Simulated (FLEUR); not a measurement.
**CeO₂: 7 runs along one coordinate**

System: CeO₂ (Fm-3m, 3 atoms in the cell).
Method: Kohn-Sham DFT of a periodic cell, PBE, all-electron, spin-polarised (FLEUR MaX-R8.1 (later development tree)).

The 7 runs differ only in the geometry, by an even scaling of the cell at fixed fractional positions. The structure derives from an entry of the Crystallography Open Database.

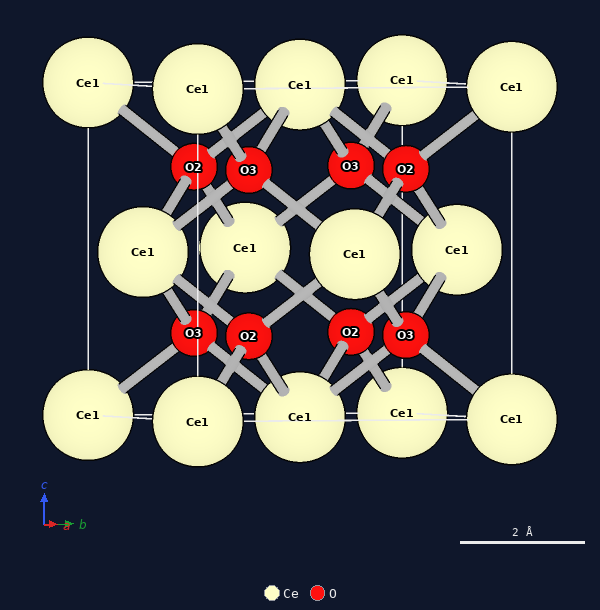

Figure 1. The structure of run 4 (ball-and-stick view of the cell 4 times as large as that of the calculation, set on its symmetry axes, seen at an oblique angle; atoms are numbered from 1 in the order of the input).

### Input of run 4
```
<?xml version="1.0" encoding="UTF-8" standalone="no"?>
<fleurInput fleurInputVersion="0.39">
   <comment>
      CeO2                                                                                                
   </comment>
   <calculationSetup>
      <cutoffs Kmax="4.59" Gmax="14.2" GmaxXC="14.2" numbands="0"/>
      <scfLoop itmax="60" minDistance="0.00001" maxIterBroyd="15" imix="Anderson" alpha="0.05" precondParam="0.0" spinf="2.0" sdNocoIR="T"/>
      <coreElectrons ctail="T" frcor="F" kcrel="0" coretail_lmax="0"/>
      <xcFunctional name="pbe" relativisticCorrections="F"/>
      <magnetism jspins="2"/>
      <soc l_soc="F" theta="0.0" phi="0.0" spav="F"/>
      <expertModes spex="0" secvar="F"/>
      <geometryOptimization l_f="T" forcealpha="1.0" forcemix="BFGS" epsdisp="0.0005" epsforce="0.0002"/>
      <ldaU l_linMix="F" mixParam="0.05" spinf="1.0"/>
   </calculationSetup>
   <cell>
      <bzIntegration valenceElectrons="24.0" mode="hist" fermiSmearingEnergy="0.00183747">
         <kPointListSelection listName="default-1"/>
         <!-- k-points included here -->
         <xi:include xmlns:xi="http://www.w3.org/2001/XInclude" href="kpts.xml"> </xi:include>
      </bzIntegration>
      <!-- symmetry operations included here -->
      <xi:include xmlns:xi="http://www.w3.org/2001/XInclude" href="sym.xml"> </xi:include>
      <bulkLattice scale="1.0">
         <bravaisMatrix>
            <row-1>    0.0000000000000000     5.1091580367747902     5.1091580367747902</row-1>
            <row-2>    5.1091580367747902     0.0000000000000000     5.1091580367747902</row-2>
            <row-3>    5.1091580367747902     5.1091580367747902     0.0000000000000000</row-3>
         </bravaisMatrix>
      </bulkLattice>
   </cell>
   <atomSpecies>
      <species name="Cerium (Ce1.000" element="Ce" atomicNumber="58">
         <mtSphere radius="2.41" gridPoints="819" logIncrement="0.016"/>
         <atomicCutoffs lmax="10" lnonsphr="8"/>
         <electronConfig flipSpins="F">
            <coreConfig>(1s1/2) (2s1/2) (2p1/2) (2p3/2) (3s1/2) (3p1/2) (3p3/2) (4s1/2) (3d3/2) (3d5/2) (4p1/2) (4p3/2) (4d3/2) (4d5/2)</coreConfig>
            <valenceConfig>(5s1/2) (5p1/2) (5p3/2) (6s1/2) (5d3/2) (5d5/2) (4f5/2) (4f7/2)</valenceConfig>
            <stateOccupation state="(5d3/2)" spinUp="0.2" spinDown="0.2"/>
            <stateOccupation state="(5d5/2)" spinUp="0.3" spinDown="0.3"/>
            <stateOccupation state="(4f5/2)" spinUp="0.4285714285714" spinDown="0.0"/>
            <stateOccupation state="(4f7/2)" spinUp="0.5714285714286" spinDown="0.0"/>
         </electronConfig>
         <energyParameters s="6" p="5" d="5" f="4"/>
         <lo type="SCLO" l="0" n="5" eDeriv="0"/>
         <lo type="HELO" l="1" n="6" eDeriv="0"/>
         <lo type="HELO" l="1" n="6" eDeriv="1"/>
         <lo type="SCLO" l="2" n="5" eDeriv="2"/>
         <lo type="SCLO" l="3" n="4" eDeriv="2"/>
      </species>
      <species name="Oxygen (O)" element="O" atomicNumber="8">
         <mtSphere radius="1.57" gridPoints="533" logIncrement="0.02"/>
         <atomicCutoffs lmax="8" lnonsphr="6"/>
         <electronConfig flipSpins="F">
            <coreConfig>(1s1/2)</coreConfig>
            <valenceConfig>(2s1/2) (2p1/2) (2p3/2)</valenceConfig>
            <stateOccupation state="(2p1/2)" spinUp="0.666667" spinDown="0.666667"/>
            <stateOccupation state="(2p3/2)" spinUp="1.333333" spinDown="1.333333"/>
         </electronConfig>
         <energyParameters s="2" p="2" d="3" f="4"/>
         <lo type="SCLO" l="0" n="2" eDeriv="2"/>
         <lo type="SCLO" l="1" n="2" eDeriv="2"/>
         <lo type="SCLO" l="2" n="3" eDeriv="2"/>
      </species>
   </atomSpecies>
   <atomGroups>
      <atomGroup species="Cerium (Ce1.000">
         <relPos label="                   1">.0000000000 .0000000000 .0000000000</relPos>
         <force calculate="T" relaxXYZ="TTT"/>
      </atomGroup>
      <atomGroup species="Oxygen (O)">
         <relPos label="                   2">-1.000/4.000 -1.000/4.000 -1.000/4.000</relPos>
         <relPos label="                   3">1.000/4.000 1.000/4.000 1.000/4.000</relPos>
         <force calculate="T" relaxXYZ="TTT"/>
      </atomGroup>
   </atomGroups>
   <output dos="F" band="F" slice="F">
      <checks vchk="F" cdinf="F"/>
      <bandDOS minEnergy="-.5*Htr" maxEnergy="0.5*Htr" sigma="0.015" storeEVData="T"/>
      <vacuumDOS vacdos="F" integ="F" star="F" nstars="0" locx1="0.0" locy1="0.0" locx2="0.0" locy2="0.0" nstm="0" tworkf="0.0"/>
      <unfoldingBand unfoldBand="F" supercellX="1" supercellY="1" supercellZ="1"/>
      <plotting iplot="0" polar="F">
         <plot TwoD="T" vec1="  1.0  0.0  0.0" vec2="  0.0  1.0  0.0" vec3="  0.0  0.0  1.0" zero="  0.0  0.0  0.0" file="plot"/>
      </plotting>
      <chargeDensitySlicing numkpt="0" minEigenval="0.0" maxEigenval="0.0" nnne="0" pallst="F"/>
      <specialOutput eonly="F"/>
      <moessbauerParams electricFieldGradient="T" isomerShift="T" coreHyperfine="T" valenceHyperfine="T"/>
      <magneticCircularDichroism mcd="F" energyLo="-10.0" energyUp="0.0"/>
   </output>
  <!-- We include the file relax.xml here to enable relaxations (see documentation) -->
  <xi:include xmlns:xi="http://www.w3.org/2001/XInclude" href="relax.xml"> <xi:fallback/> </xi:include>
</fleurInput>
```

Command:
```bash
inpgen -f crystal.txt -profile fastHighL; fleur_MPI
```

Run 5 has the same physical settings and fractional positions; its lattice vectors (Å) are:
```
   0.000000    2.721555    2.721555
   2.721555    0.000000    2.721555
   2.721555    2.721555    0.000000
```

### Results, with one run withheld

```tsv
run	volume per atom (Å³)	free energy per atom, from the lowest run given (meV)	gap on the mesh (eV)
1	12.385	68.73	2.26
2	12.648	40.39	2.20
3	12.912	19.90	2.14
4	13.175	6.96	2.08
5	13.439	?	?
6	13.702	0.00	1.96
7	13.966	4.73	1.90
```

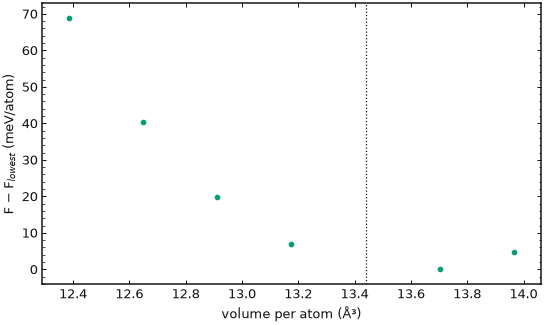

Figure 2. Free energy per atom of the runs given; the dotted line marks run 5.

What should run 5 give?

A cubic polynomial in V^(−2/3) (the Birch–Murnaghan form), fitted to the 6 runs given, misses them by at most 0.07 meV per atom. With x = V^(−2/3) − 0.17984 Å⁻², it reads F = 9.4518 + 4651.2 x + 5.4775e+05 x² + 7.5867e+05 x³ (meV per atom). At run 5 it gives 0.51 meV per atom, and the run itself gives 0.48. The fit has its minimum at 13.595 Å³ per atom, where V d²F/dV² gives 174 GPa: the bulk modulus at this level, since symmetry fixes the shape and the positions. The gap on the mesh goes, without turning, from 2.26 eV in run 1 to 1.90 eV in run 7; run 5 has 2.02 eV. These are gaps of this functional on this mesh, which can miss the band edges; they aren't the measured gap.

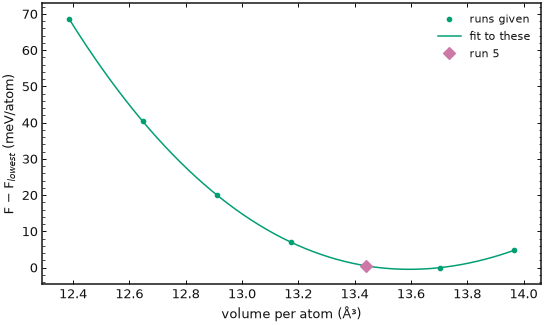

Figure 3. The fit and the withheld run.

### Output (run 5)
```
Welcome to FLEUR        (www.flapw.de)
      MaX-Release 8.1          (www.max-centre.eu)

 ========== k-point set info ==========
 Selected k-point list: default-1
 k-point list type: mesh
 9 x 9 x 9
 Number of k points: 35

 ------------Calculation Setup---------------------------
 Number of MPI-tasks      :            1
 Number of PE/node        :            1
 Number of OMP-threads    :            1
 Most efficient MPI parallelization for:
           1           5           7          35
 Additional eigenvalue parallelization possible
 Number of basis functions:          564
 Approximate size of matrices (H+S) per k-point:         0.005 GB
 --------------------------------------------------------

 Iteration:     1   Distance:      33.31857542 me/bohr^3

 Iteration:     2   Distance:      27.71834721 me/bohr^3

 Iteration:     3   Distance:      30.29519785 me/bohr^3

 Iteration:     4   Distance:      12.36209314 me/bohr^3

 Iteration:     5   Distance:      14.99888783 me/bohr^3

 Iteration:     6   Distance:       5.48123391 me/bohr^3

 Iteration:     7   Distance:       4.60270366 me/bohr^3

 Iteration:     8   Distance:       1.77193916 me/bohr^3

 Iteration:     9   Distance:       1.65697081 me/bohr^3

 Iteration:    10   Distance:       0.45987025 me/bohr^3

 Iteration:    11   Distance:       0.49816895 me/bohr^3

 Iteration:    12   Distance:       0.36012503 me/bohr^3

 Iteration:    13   Distance:       0.05682042 me/bohr^3

 Iteration:    14   Distance:       0.07896633 me/bohr^3

 Iteration:    15   Distance:       0.00365282 me/bohr^3

 Iteration:    16   Distance:       0.00352611 me/bohr^3

 Iteration:    17   Distance:       0.00276448 me/bohr^3

 Iteration:    18   Distance:       0.00038502 me/bohr^3

 Iteration:    19   Distance:       0.00016177 me/bohr^3

 Iteration:    20   Distance:       0.00007231 me/bohr^3

 Iteration:    21   Distance:       0.00004284 me/bohr^3

 Iteration:    22   Distance:       0.00002039 me/bohr^3

 Iteration:    23   Distance:       0.00000185 me/bohr^3

 ********************************************************************
 Run finished successfully
 Stop message:
   all done
 ********************************************************************
```

Notes: Semilocal DFT without U tends to delocalise the f electrons of such compounds and to underestimate the gap.

Wall time of the runs with 3 atoms in the input: PBE equation of state (6 runs), 71 to 87 s each; PBE single point, 2.2 min. They ran on one thread of Intel Xeon 6975P-C (Granite Rapids). The times give a sense of scale, and aren't a controlled comparison. The hosts were shared with other jobs, which can slow a run.
